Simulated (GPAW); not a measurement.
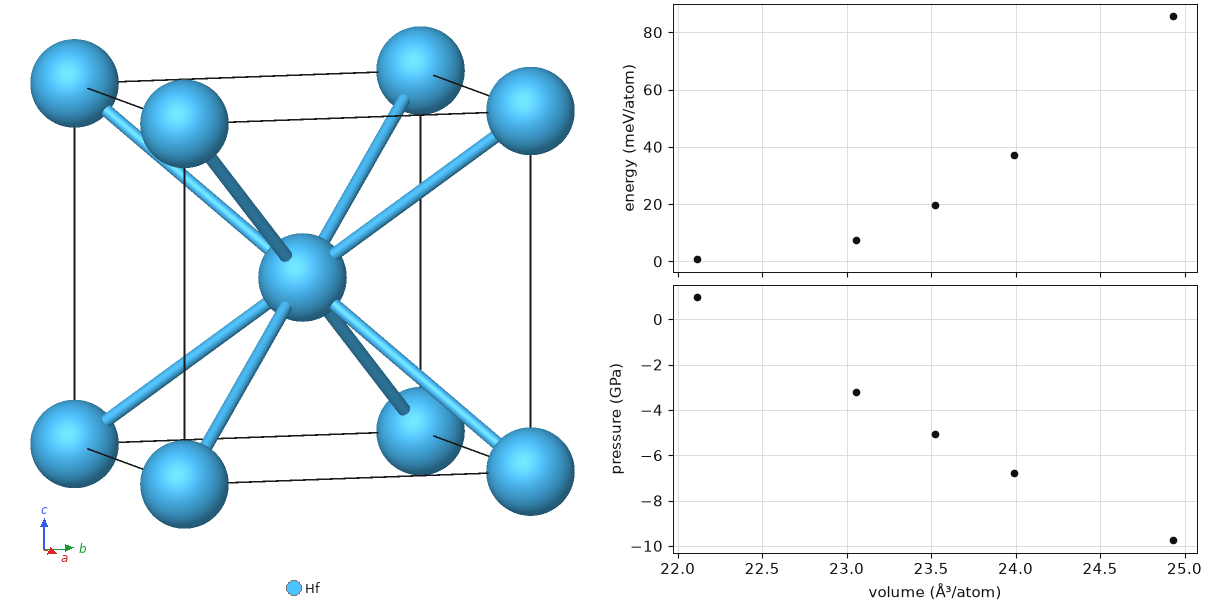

The plot gives the computed energy and pressure against volume for Hf, space group Im-3m (No. 229). The conventional cell is drawn beside the plot.

Cell as given: a = 3.126 Å, b = 3.126 Å, c = 3.126 Å, α = 109.47°, β = 109.47°, γ = 109.47°; 1 atom.

Computed with GPAW 26.7.0: PAW DFT in plane waves, on a grid or in atomic orbitals, no spin polarisation; energies at scaled volumes of the given cell, shape and fractions fixed, counted from the fit's minimum, third-order Birch-Murnaghan fit. Level: r2SCAN.

```tsv
setting	value
k mesh	10×10×10
occupations	Fermi–Dirac
smearing width	0.05 eV
potentials	GPAW PAW data sets (gpaw data 1.2.1)
wave cutoff	600 eV
program settings	basis pw
```

The points at volume 22.58 Å³/atom and 24.46 Å³/atom are left out of the plot. What values does the calculation give there?

```tsv
volume (Å³/atom)	energy (meV/atom)	pressure (GPa)
22.58	1.02	-1.21
24.46	59.37	-8.34
```

Caveats: the fit and the printed pressures don't fully agree, or the minimum lies near the end of the range.

Cost: the r2SCAN equation of state behind this took 5 min (wall time) on one thread of Intel Xeon at 2.7 GHz. The host was shared, so the time is rough.
